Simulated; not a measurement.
## How many bands does the GW gap of BeTe (F-43m) need?

How do accuracy and time trade against each other in G0W0 on BeTe (F-43m)?

Calculated with an electronic-structure code; G0W0 on PBE, plane waves, PAW; PAW set soft_1.

### 1. Starting point

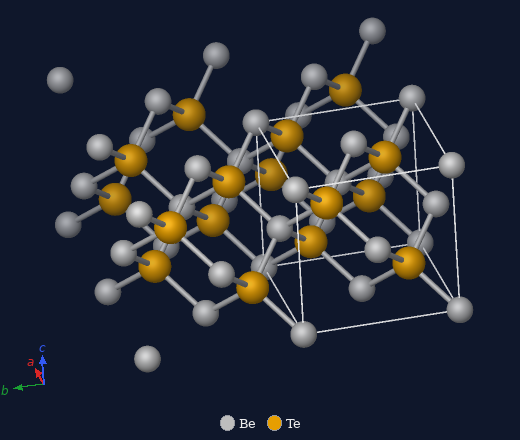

Start, viewed from a free direction; beryllium light grey, tellurium orange. 2×2×1 cells are drawn. This picture shows the conventional cell, with its axes. Bonds to atoms that aren't drawn are left out. Some periodic images of atoms are drawn too.

The cell and positions are those that the Materials Project relaxed with its own functionals (PBE, PBE+U or r2SCAN), kept fixed. Spin-orbit coupling is left out unless a step names it.

### 2. 47 empty bands, screening to 60 eV

G0W0 replaces the xc potential by the self-energy, built once from these orbitals. Only a window of levels is corrected, while the sums run over the empty bands that the input names. This step takes PAW set soft_1 files.

The input, input.yaml:

```yaml
crystal:
  lattice:
    - [0.0, 2.8314587876, 2.8314587876]
    - [2.8314587876, 0.0, 2.8314587876]
    - [2.8314587876, 2.8314587876, 0.0]
  atoms:
    - { symbol: Be, position: [0.0, 0.0, 0.0] }
    - { symbol: Te, position: [0.75, 0.75, 0.75] }
kpoints:
  mp_grid: { grid: [6, 6, 6] }
hamiltonian:
  xc: pbe
  pseudopotentials: { kind: paw, paw: { folder: soft_1 } }
scf:
  occupations: { method: fixed }
gw:
  n_empty_bands: 47
  ecut_chi: 60
  qp_bands: [v2, c2]
  qp_kpoints: band_edges
  screening: { model: contour_deformation }
```

On the command line:

```
$ dft run input.yaml --threads 3 --pin off --max-ram 92160MiB --backend cuda --events-out ev --progress --plain --runs-dir out --devices 1 --max-vram 13GiB
```

Numbers of over 12 decimals in the logs are rounded to 6 here.

Output:

```text
GPUs: using 1 of 1 available (devices: 1).
Engine: dft, x86_64-unknown-linux-gnu
Pseudopotentials: kind: paw
Pseudopotential: Be, paw, valence charge 2, recommended cutoff 420 eV (normal), soft_1/Be.paw
Pseudopotential: Te, paw, valence charge 16, recommended cutoff 420 eV (normal), soft_1/Te.paw
Functional definition: PBE
  parameter kappa = 0.804
  parameter beta = 0.066725
  exchange = pbe_x(kappa = kappa, mu = beta*pi^2/3)
  correlation = pbe_c(beta = beta)
device memory: the entry about to start is reckoned to put 0.5 GiB on a device that reports 38.5 GiB free (of which the cap on the GPU budget leaves the run 13.0 GiB)
GPU FFT provider: cuFFT
GPU libraries: cuBLAS 13.8.2, cuFFT 12.4.0, cuSOLVER 12.3.4
Crystal: 2 atoms, lattice volume = 45.401 Å³
Basis set: ecut = 420 eV, 893 PW (Γ)
Bands: 13, of which v1, the nominal top of the filled ones, is band 9 counted from 1 (8 counted from 0)
Symmetry: 24 space group operations
Space group: F-43m (ITA 216), of the structure as read, at distance tolerance 3.6e-5 Å
k-points: 16 of 216 (time reversal used)
Non-local potential: Be, projectors of the file, l = 0: 2, l = 1: 2, l = 2: 1
Non-local potential: Te, projectors of the file, l = 0: 2, l = 1: 2, l = 2: 2, l = 3: 1
PAW form: soft (Blöchl's): semilocal exchange-correlation on the pseudo side does not see the compensation charge
PAW one-centre angular grid: Be, 110 points (default); XC on 64 Gauss nodes
PAW one-centre angular grid: Te, 590 points (default); XC on 64 Gauss nodes
Initial density: superposition of atomic densities (chi_scale 0.1, normalization cell, long waves kept (reshape's long-wave potential 0.00 eV rms))
Initial wavefunctions: pseudopotential atomic-orbital guess
GPU buffer pool allocated for 19683 grid points (all kernels)
GPU transforms: local potential and band sums: pruned to the plane-wave sphere, on 25×27×27
Functional: x = pbe(κ = 0.804, μ = 0.219515), c = pbe(β = 0.066725)
SCF iter   1: F=—  HF=-7073.656853 eV  |F-HF|=—  |Δ(HF+E_count)|=         —  Δρ=3.03e-2  dr2=4.92e-1  ethr=3.10e-3  ⟨swp⟩=4.8  Hψ=1138  notcnv=0  defer=23
preconditioner: auto → none  [insulator: Δε(μ)=2.007 eV  Ē_g=10.138 eV  n_scr=14 (ndim 8)  ℏωp=15.6 eV  f_vac=0.000  ε∞_Penn≈3.4]
SCF iter   2: F=—  HF=-7073.536426 eV  |F-HF|=—  |Δ(HF+E_count)|=   1.20e-1  Δρ=1.22e-2  dr2=5.79e-2  ethr=2.73e-3  ⟨swp⟩=2.0  Hψ=378  notcnv=0  defer=22
SCF iter   3: F=—  HF=-7073.534255 eV  |F-HF|=—  |Δ(HF+E_count)|=   2.17e-3  Δρ=2.85e-3  dr2=2.48e-3  ethr=3.22e-4  ⟨swp⟩=2.1  Hψ=310  notcnv=0  defer=28
SCF iter   4: F=—  HF=-7073.534480 eV  |F-HF|=—  |Δ(HF+E_count)|=   2.24e-4  Δρ=7.48e-4  dr2=1.79e-4  ethr=1.38e-5  ⟨swp⟩=4.0  Hψ=417  notcnv=0  defer=28
SCF iter   5: F=—  HF=-7073.534510 eV  |F-HF|=—  |Δ(HF+E_count)|=   3.09e-5  Δρ=1.14e-4  dr2=2.64e-6  ethr=9.92e-7  ⟨swp⟩=2.0  Hψ=306  notcnv=0  defer=28
SCF iter   6: F=-7073.534513 eV  HF=-7073.534513 eV  |F-HF|=4.99e-8  |Δ(HF+E_count)|=   2.77e-6  Δρ=9.62e-6  dr2=2.67e-8  ethr=5.56e-10  ⟨swp⟩=5.4  Hψ=1085  notcnv=0
SCF 1 converged in 6 iterations: F = -7073.534513 eV  dr2 = 2.67e-8
  greatest PAW one-centre occupation: 0.998 electrons in one spin orbital (limit 2), on the Te atom at site 1 (counted from 0), in its partial waves of l = 2
device memory: the entry about to start is reckoned to put 0.5 GiB on a device that reports 38.6 GiB free (of which the cap on the GPU budget leaves the run 13.0 GiB)
NSCF: frozen V_eff on 16 k-points, pencils in batches of 32, up to order 52
the band table was solved once the SCF had ended and its energy, with any forces and stress, was formed, with the checks that follow a solve (1476 applications of the Hamiltonian). They found nothing against the state; the energy, forces and stress were not computed again (output.eigenvalues in the input reference)
device memory: the entry about to start is reckoned to put 1.3 GiB on a device that reports 38.5 GiB free (of which the cap on the GPU budget leaves the run 13.0 GiB)
NSCF: frozen V_eff on 16 k-points
G₀W₀ screening: q 1/16
[... further progress lines ...]
device memory: the entry about to start is reckoned to put 0.3 GiB on a device that reports 38.5 GiB free (of which the cap on the GPU budget leaves the run 13.0 GiB)
NSCF: frozen V_eff on 1 k-points
device memory: the entry about to start is reckoned to put 0.3 GiB on a device that reports 38.5 GiB free (of which the cap on the GPU budget leaves the run 13.0 GiB)
NSCF: frozen V_eff on 1 k-points
SCF converged after 6 iterations
Free energy (F): -7073.534513 eV
Harris-Foulkes:  -7073.534513 eV  (|F-HF|=4.99e-8)
Internal energy: -7073.534513 eV  (E = F + TS)
E sigma→0 (E₀):  -7073.534513 eV
Fermi energy:    7.177692 eV
--- Per-component energies (eV) ---
  E_band       = -271.273415
  E_kinetic    = 191.561202
  E_local      = -1751.912451  (includes V_loc(G=0)·N_el)
  E_nonlocal   = 71.595274
  E_hartree    = 870.896774
  E_xc         = -141.328774
  E_vxc        = -120.774205  (∫ρ·V_xc dr)
  E_paw        = -4733.505411  (= ΣΔE_a)
  E_vpaw       = -403.534155  (= ΣTr[D̂ρ^β])
  E_aug_tail   = 0.000086  (compensation charges beyond the density's cutoff)
  E_ewald      = -1580.841214
  E_smearing   = -0.000000  (= −TS)
  E_closure    = 0.000000  (closes the sum)
  Σ components = -7073.534513   (vs F -7073.534513, Δ=0.00e0)
--- Band table (eV; the first three rows and the last of 16) ---
  k-point 0: bands = [... 5 lower, -5.0127, 7.1777, 7.1777, 7.1777, 10.8172, 10.8172, 10.8172, 10.8819]
  k-point 1: bands = [... 5 lower, -4.7606, 5.2206, 6.8108, 6.8108, 10.6225, 11.3488, 11.3488, 12.8718]
  k-point 2: bands = [... 5 lower, -4.1333, 2.8086, 6.2830, 6.2830, 10.3327, 11.8145, 11.8145, 14.9293]
  k-point 15: bands = [... 5 lower, -3.2140, 2.4830, 3.8767, 4.1745, 10.9132, 11.4704, 14.4808, 14.7694]
--- G₀W₀: contour deformation, 6 samples at zero and on the imaginary axis and 2 off it, 216 q-points, 47 empty bands' worth ---
  eigenvalues of the whole cell's RPA ε∞ on this k-mesh (on a slab, of 1 + 4πα/V) = 7.3344, 7.3344, 7.3344; static W/v taken at q = 0 is 0.136344
  bands read: the sum over 56 bands ends inside a degenerate multiplet in 1 slot, whose members it reads at an even weight; the widest, k=2: bands 56 to 57 (counted from 1) at 1/2 each
  gw.qp_kpoints: band_edges: 7 of 16 stored k-points solved, in 1 pass; an edge of the gap read off the rows below is read off those points alone
    valence top: of the k-points left out ik 8 came nearest to being solved in a further pass, in band 9 (counted from 1, as in the quasiparticle table): it holds the edge there only if its correction is more favourable than any solved in that band by at least 0.504 eV; those differ by 0.244 eV
    conduction bottom: of the k-points left out ik 10 came nearest to being solved in a further pass, in band 10 (counted from 1, as in the quasiparticle table): it holds the edge there only if its correction is more favourable than any solved in that band by at least 0.558 eV; those differ by 0.307 eV
    ik  band        ε_KS         Σx   Σc(E_QP)       V_xc       Z   E_QP_lin       E_QP  E_QP is
     0     8      7.1777   -16.0591     1.4030   -14.3535  0.7946     6.8743     6.8751  root
     0     9      7.1777   -16.0591     1.4030   -14.3535  0.7946     6.8743     6.8751  root
     0    10     10.8172    -6.2217    -3.9008   -10.6917  0.7844    11.3902    11.3864  root
     0    11     10.8172    -6.2217    -3.9008   -10.6917  0.7844    11.3902    11.3864  root
     1     8      6.8108   -15.7542     1.4687   -13.9504  0.7912     6.4747     6.4757  root
     1     9      6.8108   -15.7542     1.4687   -13.9504  0.7912     6.4747     6.4757  root
     1    10     10.6225    -7.0894    -3.9048   -11.5779  0.7884    11.2102    11.2063  root
     1    11     11.3488    -6.3976    -4.0402   -11.0336  0.7808    11.9493    11.9446  root
     2     8      6.2830   -15.6249     1.6520   -13.5840  0.7859     5.8926     5.8941  root
     2     9      6.2830   -15.6249     1.6520   -13.5840  0.7859     5.8926     5.8941  root
     2    10     10.3327    -7.4122    -3.8183   -11.7783  0.7902    10.8839    10.8806  root
     2    11     11.8145    -6.1327    -4.1555   -10.8587  0.7800    12.3897    12.3850  root
     3     8      6.0750   -15.6293     1.7369   -13.4820  0.7838     5.6629     5.6646  root
     3     9      6.0750   -15.6293     1.7369   -13.4820  0.7838     5.6629     5.6646  root
     3    10     10.2193    -7.5483    -3.7862   -11.8723  0.7907    10.7603    10.7572  root
     3    11     11.7972    -5.9472    -4.1165   -10.5981  0.7828    12.3356    12.3316  root
     4     8      6.1967   -15.3498     1.6155   -13.3369  0.7856     5.7977     5.7993  root
     4     9      6.1967   -15.3498     1.6155   -13.3369  0.7856     5.7977     5.7993  root
     4    10     10.2328    -6.0974    -3.7272   -10.2920  0.7907    10.7025    10.7002  root
     4    11     12.1226    -7.7662    -4.3087   -12.7370  0.7766    12.7918    12.7847  root
     9     8      5.0302   -15.2615     2.0663   -12.6846  0.7724     4.5162     4.5197  root
     9     9      5.0302   -15.2615     2.0663   -12.6846  0.7724     4.5162     4.5197  root
     9    10      9.4827    -5.9485    -3.5503    -9.8466  0.7982     9.8316     9.8304  root
     9    11     10.6977    -5.8858    -3.8179   -10.0560  0.7954    11.0514    11.0500  root
    12     8      4.5989   -15.2930     2.2436   -12.5032  0.7667     4.0484     4.0528  root
    12     9      4.5989   -15.2930     2.2436   -12.5032  0.7667     4.0484     4.0528  root
    12    10      9.2029    -5.5033    -3.5402    -9.3204  0.8046     9.4805     9.4798  root
    12    11      9.8793    -6.3691    -3.5638   -10.2666  0.7963    10.2141    10.2130  root
```

Wall time 14 s (1 × NVIDIA H100 80GB HBM3 (shared by 6 runs) with 3 threads of AMD EPYC 7R13 (Zen 3), shared host); peak memory 0.99 GiB; 12 s of CPU time.

This step gave:

```yaml
bands_summed: 56
rpa_eps_infinity_on_this_mesh_eigenvalues: 7.334, 7.334, 7.334
plane_waves_in_the_screening_matrix: 59
q_points_in_the_mesh: 216
g0w0_gap_on_the_mesh: 2.605 eV
k_of_the_valence_top: 0, 0, 0
k_of_the_conduction_bottom: 0, -0.5, -0.5
starting_gap_on_the_mesh: 2.025 eV
z_at_the_valence_top: 0.7946
z_at_the_conduction_bottom: 0.8046
least_direct_g0w0_gap_on_the_computed_points: 4.511 eV
```

The gap on the mesh goes from 2.03 eV to 2.60 eV, a correction of +0.58 eV. Between the two edge states, bare exchange in place of the xc potential would open the gap by 5.52 eV, and correlation takes back 4.94 eV.

### 3. 135 empty bands, screening to 120 eV

Another rung: the empty bands reach about as high as the screening cutoff, so the two stay in balance.

Changes to input.yaml since step 2:

```diff
@@ -16,4 +16,4 @@
 gw:
-  n_empty_bands: 47
-  ecut_chi: 60
+  n_empty_bands: 135
+  ecut_chi: 120
   qp_bands: [v2, c2]
```

Output:

```text
GPUs: using 1 of 1 available (devices: 1).
[...]
GPU FFT provider: cuFFT
GPU libraries: cuBLAS 13.8.2, cuFFT 12.4.0, cuSOLVER 12.3.4
Crystal: 2 atoms, lattice volume = 45.401 Å³
Basis set: ecut = 420 eV, 893 PW (Γ)
Bands: 13, of which v1, the nominal top of the filled ones, is band 9 counted from 1 (8 counted from 0)
Symmetry: 24 space group operations
[...]
k-points: 16 of 216 (time reversal used)
[...]
GPU buffer pool allocated for 19683 grid points (all kernels)
[...]
SCF iter   1: F=—  HF=-7073.656853 eV  |F-HF|=—  |Δ(HF+E_count)|=         —  Δρ=3.03e-2  dr2=4.92e-1  ethr=3.10e-3  ⟨swp⟩=4.8  Hψ=1138  notcnv=0  defer=23
[...]
SCF iter   6: F=-7073.534513 eV  HF=-7073.534513 eV  |F-HF|=4.99e-8  |Δ(HF+E_count)|=   2.77e-6  Δρ=9.62e-6  dr2=2.67e-8  ethr=5.56e-10  ⟨swp⟩=5.4  Hψ=1085  notcnv=0
SCF 1 converged in 6 iterations: F = -7073.534513 eV  dr2 = 2.67e-8
[...]
NSCF: frozen V_eff on 16 k-points, pencils in batches of 32, up to order 52
[...]
NSCF: frozen V_eff on 16 k-points
G₀W₀ screening: q 1/16
[... further progress lines ...]
[...]
SCF converged after 6 iterations
Free energy (F): -7073.534513 eV
[...]
Internal energy: -7073.534513 eV  (E = F + TS)
E sigma→0 (E₀):  -7073.534513 eV
Fermi energy:    7.177692 eV
[...]
--- Band table (eV; the first three rows and the last of 16) ---
  k-point 0: bands = [... 5 lower, -5.0127, 7.1777, 7.1777, 7.1777, 10.8172, 10.8172, 10.8172, 10.8819]
  k-point 1: bands = [... 5 lower, -4.7606, 5.2206, 6.8108, 6.8108, 10.6225, 11.3488, 11.3488, 12.8718]
  k-point 2: bands = [... 5 lower, -4.1333, 2.8086, 6.2830, 6.2830, 10.3327, 11.8145, 11.8145, 14.9293]
  k-point 15: bands = [... 5 lower, -3.2140, 2.4830, 3.8767, 4.1745, 10.9132, 11.4704, 14.4808, 14.7694]
[...]
0     8      7.1777   -16.0591     0.9930   -14.3535  0.7911     6.4607     6.4651  root
     0     9      7.1777   -16.0591     0.9930   -14.3535  0.7911     6.4607     6.4651  root
     0    10     10.8172    -6.2217    -4.1378   -10.6917  0.7825    11.1507    11.1494  root
     0    11     10.8172    -6.2217    -4.1378   -10.6917  0.7825    11.1507    11.1494  root
     1     8      6.8108   -15.7542     1.0817   -13.9504  0.7880     6.0839     6.0888  root
     1     9      6.8108   -15.7542     1.0817   -13.9504  0.7880     6.0839     6.0888  root
     1    10     10.6225    -7.0894    -4.1754   -11.5779  0.7866    10.9367    10.9356  root
     1    11     11.3488    -6.3976    -4.2947   -11.0336  0.7787    11.6916    11.6901  root
[...]
12     8      4.5989   -15.2930     1.9453   -12.5032  0.7645     3.7435     3.7545  root
    12     9      4.5989   -15.2930     1.9453   -12.5032  0.7645     3.7435     3.7545  root
    12    10      9.2029    -5.5033    -3.7262    -9.3204  0.8035     9.2938     9.2937  root
    12    11      9.8793    -6.3691    -3.7717   -10.2666  0.7948    10.0052    10.0050  root
```

Elapsed: 16 s, on 1 × NVIDIA H100 80GB HBM3 (shared by 6 runs) with 3 threads; peak memory 1.1 GiB; 16 s of CPU time.

Numbers from this step:

```
bands summed                                 : 144
RPA ε∞ on this mesh (eigenvalues)            : 7.335, 7.335, 7.335
plane waves in the screening matrix          : 137
q-points in the mesh                         : 216
G0W0 gap on the mesh                         : 2.829 eV
k of the valence top                         : 0, 0, 0
k of the conduction bottom                   : 0, -0.5, -0.5
starting gap on the mesh                     : 2.025 eV
Z at the valence top                         : 0.7911
Z at the conduction bottom                   : 0.8035
least direct G0W0 gap on the computed points : 4.684 eV
```

Against the run with 6×6×6 mesh, 47 empty bands, screening to 60 eV, PAW set soft_1 files, the gap moves by +0.22 eV.

### 4. 291 empty bands, screening to 200 eV

Changes to input.yaml since step 3:

```diff
@@ -16,4 +16,4 @@
 gw:
-  n_empty_bands: 135
-  ecut_chi: 120
+  n_empty_bands: 291
+  ecut_chi: 200.0
   qp_bands: [v2, c2]
```

Output:

```text
GPUs: using 1 of 1 available (devices: 1).
[...]
GPU FFT provider: cuFFT
GPU libraries: cuBLAS 13.8.2, cuFFT 12.4.0, cuSOLVER 12.3.4
Crystal: 2 atoms, lattice volume = 45.401 Å³
Basis set: ecut = 420 eV, 893 PW (Γ)
Bands: 13, of which v1, the nominal top of the filled ones, is band 9 counted from 1 (8 counted from 0)
Symmetry: 24 space group operations
[...]
k-points: 16 of 216 (time reversal used)
[...]
1    11     11.3488    -6.3976    -4.3735   -11.0336  0.7784    11.6121    11.6112  root
[...]
12     8      4.5989   -15.2930     1.8387   -12.5032  0.7641     3.6336     3.6478  root
    12     9      4.5989   -15.2930     1.8387   -12.5032  0.7641     3.6336     3.6478  root
    12    10      9.2029    -5.5033    -3.7920    -9.3204  0.8033     9.2279     9.2279  root
    12    11      9.8793    -6.3691    -3.8327   -10.2666  0.7946     9.9441     9.9440  root
[key lines of the parts left out:]
SCF converged after 6 iterations
Free energy (F): -7073.534513 eV
Fermi energy:    7.177692 eV
```

It took 35 s on 1 × NVIDIA H100 80GB HBM3 (shared by 6 runs) with 3 threads; peak memory 1.3 GiB.

Numbers from this step:

| Property | Result |
| --- | --- |
| bands summed | 300 |
| RPA ε∞ on this mesh (eigenvalues) | 7.331, 7.331, 7.331 |
| plane waves in the screening matrix | 283 |
| G0W0 gap on the mesh | 2.914 eV |
| k of the valence top | 0, 0, 0 |
| k of the conduction bottom | 0, -0.5, -0.5 |
| starting gap on the mesh | 2.025 eV |
| least direct G0W0 gap on the computed points | 4.764 eV |

Against the run with 6×6×6 mesh, 135 empty bands, screening to 120 eV, PAW set soft_1 files, the gap moves by +0.09 eV.

### 5. Changing the k mesh: 4×4×4 mesh, 135 empty bands, screening to 120 eV, PAW set soft_1 files

Only the mesh changes. It samples the long-range screening, which converges on its own terms. Bands and cutoff differ from the step before, so it is read against an earlier run that matches them.

Changes to input.yaml since step 4:

```diff
@@ -9,3 +9,3 @@
 kpoints:
-  mp_grid: { grid: [6, 6, 6] }
+  mp_grid: { grid: [4, 4, 4] }
 hamiltonian:
@@ -16,4 +16,4 @@
 gw:
-  n_empty_bands: 291
-  ecut_chi: 200.0
+  n_empty_bands: 135
+  ecut_chi: 120
   qp_bands: [v2, c2]
```

Output:

```text
GPUs: using 1 of 1 available (devices: 1).
[...]
GPU FFT provider: cuFFT
GPU libraries: cuBLAS 13.8.2, cuFFT 12.4.0, cuSOLVER 12.3.4
Crystal: 2 atoms, lattice volume = 45.401 Å³
Basis set: ecut = 420 eV, 893 PW (Γ)
Bands: 13, of which v1, the nominal top of the filled ones, is band 9 counted from 1 (8 counted from 0)
Symmetry: 24 space group operations
[...]
k-points: 8 of 64 (time reversal used)
[...]
1    11     11.6878    -6.2653    -4.4619   -11.0462  0.7763    12.0081    12.0067  root
[...]
6     8      4.6131   -15.3826     2.0431   -12.4984  0.7648     3.7615     3.7721  root
     6     9      4.6131   -15.3826     2.0431   -12.4984  0.7648     3.7615     3.7721  root
     6    10      9.2132    -5.3922    -3.8485    -9.3065  0.8019     9.2789     9.2789  root
     6    11      9.8893    -6.2651    -3.8849   -10.2550  0.7935     9.9945     9.9943  root
[key lines of the parts left out:]
SCF converged after 6 iterations
Free energy (F): -7073.463755 eV
Fermi energy:    7.196253 eV
```

Elapsed: 12 s, on 1 × NVIDIA H100 80GB HBM3 (shared by 6 runs) with 3 threads; peak memory 1 GiB.

Numbers from this step:

| Quantity | Value |
| --- | --- |
| bands summed | 144 |
| RPA ε∞ on this mesh (eigenvalues) | 9.026, 9.026, 9.026 |
| plane waves in the screening matrix | 137 |
| G0W0 gap on the mesh | 2.794 eV |
| k of the valence top | 0, 0, 0 |
| k of the conduction bottom | 0, -0.5, -0.5 |
| starting gap on the mesh | 2.017 eV |
| least direct G0W0 gap on the computed points | 4.656 eV |

Against the run with 6×6×6 mesh, 135 empty bands, screening to 120 eV, PAW set soft_1 files, the gap moves by −0.03 eV.

(Continued in part 2 of 2.)

[Paths, hosts, dates, memory and timing lines, banners, echoed tables and standing remarks are left out of the program output.]

[Logs are printed without paths, hosts, clocks, repeated set-up lines and the standing remarks that a program may print on its own settings, such as how far it seeks lower states.]

[Runs of the session that timed out or met a known fault of the program may be left out.]

[Cells called generated may have been cut or substituted from an entry of the Crystallography Open Database or the Materials Project.]

[Hosts, paths, dates, database ids (printed as entryN), source tags and the programs' standing remarks are cut or masked in the printed files.]
